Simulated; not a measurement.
# AlSiH₃ (triplet): correlated methods under varied settings at distance Al1–H4 along a hydrogen transfer = 2.309 Å

What do other methods and options give for AlSiH₃ (triplet) at this geometry, and how long do they take?

The runs use an electronic-structure code, Gaussian basis; the settings change from run to run.

16 further runs of the same task are left out: 7 for a known fault of the program, 2 for a mislabelled method, 6 that didn't finish, 1 set aside as unsound or not needed.

## (1) What is computed

The geometry derives from fragments relaxed apart (PBE0/def2-TZVP) and kept rigid, so it is no stationary point. A hydrogen atom is moved between rigid fragments.

5 atoms, charge 0, spin multiplicity 3.

Atoms are counted from 1 here; the program's logs count them from 0.

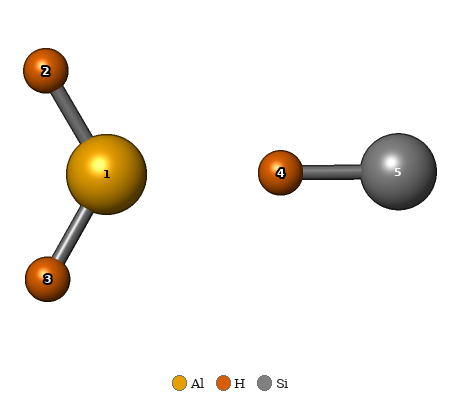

The structure; aluminium amber, hydrogen orange, silicon grey; atoms are numbered from 1 in the order of the file.

Geometry (Å):

```xyz
5
AlH3Si
Al   -1.8836    0.0000    0.0000
H    -2.6765    1.3734    0.0000
H    -2.6765   -1.3734    0.0000
H     0.4254    0.0000    0.0000
Si    1.9864    0.0000    0.0000
```

## (2) MRCISD+Q(relaxed)(2,4)/STO-3G

in.yaml

```yaml
crystal:
  periodic: [false, false, false]
  atoms:
    - {symbol: Al, position_ang: [-1.883597, 0.000000, 0.000000]}
    - {symbol: H, position_ang: [-2.676521, 1.373384, 0.000000]}
    - {symbol: H, position_ang: [-2.676521, -1.373384, 0.000000]}
    - {symbol: H, position_ang: [0.425403, 0.000000, 0.000000]}
    - {symbol: Si, position_ang: [1.986403, 0.000000, 0.000000]}
basis:
  gaussian: {orbitals: STO-3G}
magnetization: {spin_polarized: false, initial_magnetization: 2}
correlation: {method: fic_mrcisd_q_relaxed, electrons: valence, active_space: {window: {electrons: 2, orbitals: 4}}}
```

Started as:

```
$ dft run in.yaml --threads 1 --pin off --events-out ev --progress --plain --max-ram 2393MiB
```

Standard output, shortened:

```text
Functional definition: HF
  name "HF"
  cite "Fock, Z. Phys. 61, 126 (1930) doi:10.1007/BF01340294"
  parent pbe
[...]
220 factors; integrals over basis functions are off by at most 6.7e-5 eV
[...]
mean field -14316.55968970 eV, -526.1238644838 hartree, gradient 2.3e-6 eV, S^2 2.000000; 10 other end points of the search recorded, 0 dependent functions left out
reference -14316.55968970 eV, -526.1238644838 hartree; 16, 14 occupied and 5, 7 virtual orbitals, 220 factors
state -14316.55969178 eV, -526.1238645603 hartree
contracted CI cycle   1: correlation 0.00000000 eV, 0.0000000000 hartree, residual 7.80e0 eV
contracted CI cycle   2: correlation -1.90343560 eV, -0.0699499681 hartree, residual 1.31e0 eV
contracted CI cycle   3: correlation -1.96321958 eV, -0.0721469889 hartree, residual 2.75e-1 eV
contracted CI cycle   4: correlation -1.96625143 eV, -0.0722584073 hartree, residual 8.95e-2 eV
contracted CI cycle   5: correlation -1.96659843 eV, -0.0722711592 hartree, residual 2.88e-2 eV
contracted CI cycle   6: correlation -1.96663152 eV, -0.0722723752 hartree, residual 7.51e-3 eV
contracted CI cycle   7: correlation -1.96663323 eV, -0.0722724382 hartree, residual 2.55e-3 eV
contracted CI cycle   8: correlation -1.96663341 eV, -0.0722724448 hartree, residual 8.16e-4 eV
state -14316.55969178 eV, -526.1238645603 hartree; corrected -14318.66820243 eV, -526.2013508973 hartree
state -14316.55968970 eV, -526.1238644838 hartree
contracted CI cycle   1: correlation 0.00000000 eV, 0.0000000000 hartree, residual 7.80e0 eV
contracted CI cycle   2: correlation -1.87527089 eV, -0.0689149342 hartree, residual 1.49e0 eV
contracted CI cycle   3: correlation -1.95790902 eV, -0.0719518293 hartree, residual 4.78e-1 eV
contracted CI cycle   4: correlation -1.96588509 eV, -0.0722449445 hartree, residual 1.36e-1 eV
contracted CI cycle   5: correlation -1.96652715 eV, -0.0722685397 hartree, residual 4.89e-2 eV
contracted CI cycle   6: correlation -1.96660906 eV, -0.0722715498 hartree, residual 2.14e-2 eV
contracted CI cycle   7: correlation -1.96662389 eV, -0.0722720951 hartree, residual 8.12e-3 eV
contracted CI cycle   8: correlation -1.96662583 eV, -0.0722721662 hartree, residual 2.09e-3 eV
contracted CI cycle   9: correlation -1.96662596 eV, -0.0722721709 hartree, residual 5.92e-4 eV
state -14316.55968970 eV, -526.1238644838 hartree; corrected -14318.66820508 eV, -526.2013509949 hartree
state -14316.55968970 eV, -526.1238644838 hartree; corrected -14318.66820508 eV, -526.2013509949 hartree
WARN: 2 active orbitals are nearly empty or full. The corrections depend on them more than the energy does, and are more stable in an active space without them
WARN: the results are in doubt because another end's mean lies 0.000 eV lower, and its corrected mean 0.000 eV higher
Total energy: -14318.66820508 eV, -526.2013509949 hartree
In doubt: another end's mean lies 0.000 eV lower, and its corrected mean 0.000 eV higher
```

Wall time 1.4 s (1 thread of Intel Xeon Platinum 8488C, shared host).

From the report: 4 determinants; active occupations 1.00, 1.00, 0.00, 0.00. The program marks this result as in doubt; its last lines say why.

## (3) CCSD on UHF/6-31G*

in.yaml, as its differences from that of step 2:

```diff
@@ -9,4 +9,6 @@
 basis:
-  gaussian: {orbitals: STO-3G}
-magnetization: {spin_polarized: false, initial_magnetization: 2}
-correlation: {method: fic_mrcisd_q_relaxed, electrons: valence, active_space: {window: {electrons: 2, orbitals: 4}}}
+  gaussian: {orbitals: "6-31G*"}
+magnetization: {spin_polarized: true, initial_magnetization: 2}
+correlation: {method: ccsd, electrons: valence}
+scf: {lower_state_search: light}
+output: {forces: true}
```

The command is unchanged.

Standard output, shortened:

```text
Functional definition: HF
  name "HF"
  cite "Fock, Z. Phys. 61, 126 (1930) doi:10.1007/BF01340294"
  parent pbe
[...]
426 factors; integrals over basis functions are off by at most 9.8e-4 eV
[...]
mean field -14487.40540967 eV, -532.4023288893 hartree, gradient 4.9e-6 eV, S^2 2.075552; 22 other end points of the search recorded, 0 dependent functions left out
determinant -14487.40540967 eV, -532.4023288893 hartree, with singles and doubles -14491.08883663 eV, -532.5376923335 hartree
determinant -14487.40297193 eV, -532.4022393040 hartree, with singles and doubles -14491.09681334 eV, -532.5379854722 hartree
determinant -14487.38506315 eV, -532.4015811684 hartree, with singles and doubles -14491.06527502 eV, -532.5368264603 hartree
determinant -14487.38053941 eV, -532.4014149242 hartree, with singles and doubles -14491.07409755 eV, -532.5371506822 hartree
[...]
reference -14487.40297193 eV, -532.4022393040 hartree; 6, 4 occupied and 28, 30 virtual orbitals, 426 factors
second order -2.67292543 eV of doubles, -0.00000000 eV of singles
cycle   1  -3.69348122 eV  change   -1.3e-6 eV  update   3.3e-6
[...]
cycle   3  -3.69348037 eV  change    6.8e-7 eV  update   1.1e-6
[...]
Total energy: -14491.09645230 eV, -532.5379722040 hartree
Atom 0 at    -1.883597     0.000000     0.000000 Å, force     0.152539     0.000000    -0.000000 eV/Å
Atom 1 at    -2.676521     1.373384     0.000000 Å, force    -0.326725     0.312795     0.000000 eV/Å
Atom 2 at    -2.676521    -1.373384     0.000000 Å, force    -0.326725    -0.312795     0.000000 eV/Å
Atom 3 at     0.425403     0.000000     0.000000 Å, force     0.040366     0.000000    -0.000000 eV/Å
Atom 4 at     1.986403     0.000000     0.000000 Å, force     0.460544    -0.000000     0.000000 eV/Å
Dipole moment:     0.137944     0.000000     0.000000 e Å
```

It took 12 s on 1 thread of Intel Xeon Platinum 8488C, shared host.

From the report: ⟨S²⟩ of the determinant 2.018 (pure triplet: 2.00); correlation -3.6935 eV; T1 0.018; largest double amplitude 0.07.

## (4) BCCD on UHF/STO-3G

in.yaml, as its differences from that of step 3:

```diff
@@ -9,6 +9,6 @@
 basis:
-  gaussian: {orbitals: "6-31G*"}
+  gaussian: {orbitals: STO-3G}
 magnetization: {spin_polarized: true, initial_magnetization: 2}
-correlation: {method: ccsd, electrons: valence}
-scf: {lower_state_search: light}
+correlation: {method: bccd, electrons: valence}
+accuracy: high
 output: {forces: true}
```

Launched as before.

Standard output, shortened:

```text
Functional definition: HF
  name "HF"
  cite "Fock, Z. Phys. 61, 126 (1930) doi:10.1007/BF01340294"
  parent pbe
[...]
336 factors; integrals over basis functions are off by at most 1.0e-8 eV
[...]
mean field -14316.64523304 eV, -526.1270081434 hartree, gradient 2.4e-8 eV, S^2 2.018230; 14 other end points of the search recorded, 0 dependent functions left out
determinant -14316.64523304 eV, -526.1270081434 hartree, with singles and doubles -14318.62900557 eV, -526.1999104394 hartree
determinant -14316.63558691 eV, -526.1266536546 hartree, with singles and doubles -14318.62007461 eV, -526.1995822328 hartree
determinant -14315.56060176 eV, -526.0871486791 hartree, with singles and doubles -14317.47787915 eV, -526.1576073237 hartree
determinant -14313.66452633 eV, -526.0174691925 hartree, with singles and doubles -14315.87674574 eV, -526.0987667561 hartree
[...]
reference -14316.64523304 eV, -526.1270081434 hartree; 6, 4 occupied and 5, 7 virtual orbitals, 336 factors
second order -1.23524356 eV of doubles, -0.00000000 eV of singles
cycle   1  -1.98465210 eV  change   -7.8e-4 eV  update   2.9e-3
[...]
cycle  18  -1.98293923 eV  change   4.0e-10 eV  update  6.1e-10
[...]
Total energy: -14318.62817226 eV, -526.1998798159 hartree
Atom 0 at    -1.883597     0.000000     0.000000 Å, force    -0.504575     0.000000     0.000000 eV/Å
Atom 1 at    -2.676521     1.373384     0.000000 Å, force     0.172808    -1.111697    -0.000000 eV/Å
Atom 2 at    -2.676521    -1.373384     0.000000 Å, force     0.172808     1.111697    -0.000000 eV/Å
Atom 3 at     0.425403     0.000000     0.000000 Å, force     0.494020     0.000000    -0.000000 eV/Å
Atom 4 at     1.986403     0.000000     0.000000 Å, force    -0.335061    -0.000000    -0.000000 eV/Å
Dipole moment:     0.346463    -0.000000    -0.000000 e Å
```

Run time: 1.5 s. Hardware: 1 thread of Intel Xeon Platinum 8488C, shared host.

From the report: ⟨S²⟩ of the determinant 2.018 (pure triplet: 2.00); correlation -1.9829 eV; largest double amplitude 0.08.

## (5) NEVPT4(SD)(10,7)/6-31G

in.yaml, as its differences from that of step 4:

```diff
@@ -9,6 +9,4 @@
 basis:
-  gaussian: {orbitals: STO-3G}
-magnetization: {spin_polarized: true, initial_magnetization: 2}
-correlation: {method: bccd, electrons: valence}
-accuracy: high
-output: {forces: true}
+  gaussian: {orbitals: 6-31G}
+magnetization: {spin_polarized: false, initial_magnetization: 2}
+correlation: {method: fic_nevpt4_sd, electrons: valence, active_space: {window: {electrons: 10, orbitals: 7}}}
```

Same command.

Standard output, shortened:

```text
Functional definition: HF
  name "HF"
  cite "Fock, Z. Phys. 61, 126 (1930) doi:10.1007/BF01340294"
  parent pbe
[...]
374 factors; integrals over basis functions are off by at most 1.9e-4 eV
[...]
mean field -14486.39060017 eV, -532.3650353281 hartree, gradient 2.2e-6 eV, S^2 2.000000; 18 other end points of the search recorded, 0 dependent functions left out
reference -14486.39060017 eV, -532.3650353281 hartree; 16, 14 occupied and 16, 18 virtual orbitals, 374 factors
state -14486.92355239 eV, -532.3846209608 hartree
state -14486.92355239 eV, -532.3846209608 hartree; corrected -14488.77850179 eV, -532.4527890942 hartree
state -14486.74708476 eV, -532.3781358949 hartree
state -14486.74708476 eV, -532.3781358949 hartree; corrected -14488.79945854 eV, -532.4535592405 hartree
state -14486.74708476 eV, -532.3781358949 hartree; corrected -14488.79945854 eV, -532.4535592405 hartree
state -14486.80697938 eV, -532.3803369818 hartree
state -14486.80697938 eV, -532.3803369818 hartree; corrected -14488.98991590 eV, -532.4605584193 hartree
state -14486.80697938 eV, -532.3803369818 hartree; corrected -14488.98991590 eV, -532.4605584193 hartree
the orbitals are reached from a further start. From the first start the search ends at -14486.92354384 eV, -532.3846206468 hartree
WARN: the results are in doubt because another end's mean lies 0.117 eV lower, and its corrected mean 0.211 eV higher
Total energy: -14488.98991590 eV, -532.4605584193 hartree
In doubt: another end's mean lies 0.117 eV lower, and its corrected mean 0.211 eV higher
```

Run time: 5.5 s. Hardware: 1 thread of Intel Xeon Platinum 8488C, shared host.

From the report: 92 determinants; active occupations 2.00, 2.00, 2.00, 1.89, 1.00, 1.00, 0.12. Mind the lines of doubt at the end of the log.

## (6) The runs in one table

 † marks a result that the program doubts.

```tsv
level	correlated	functions	energy (eV)	time
MRCISD+Q(relaxed)(2,4)/STO-3G †	valence	21	-14318.6682	1.4 s
CCSD on UHF/6-31G*	valence	44	-14491.0965	12 s
BCCD on UHF/STO-3G	valence	21	-14318.6282	1.5 s
NEVPT4(SD)(10,7)/6-31G †	valence	32	-14488.9899	5.5 s
```

## (7) Outcome

| quantity | value |
| --- | --- |
| runs | 4 |
| quickest | MRCISD+Q(relaxed)(2,4)/STO-3G †, 1.4 s |
| slowest | CCSD on UHF/6-31G*, 12 s |

Total energies in different bases, with other cores or another treatment of relativity can't be set against each other. CCSD on UHF/6-31G* took 9 times as long as MRCISD+Q(relaxed)(2,4)/STO-3G †; the jobs differ in more than the method.
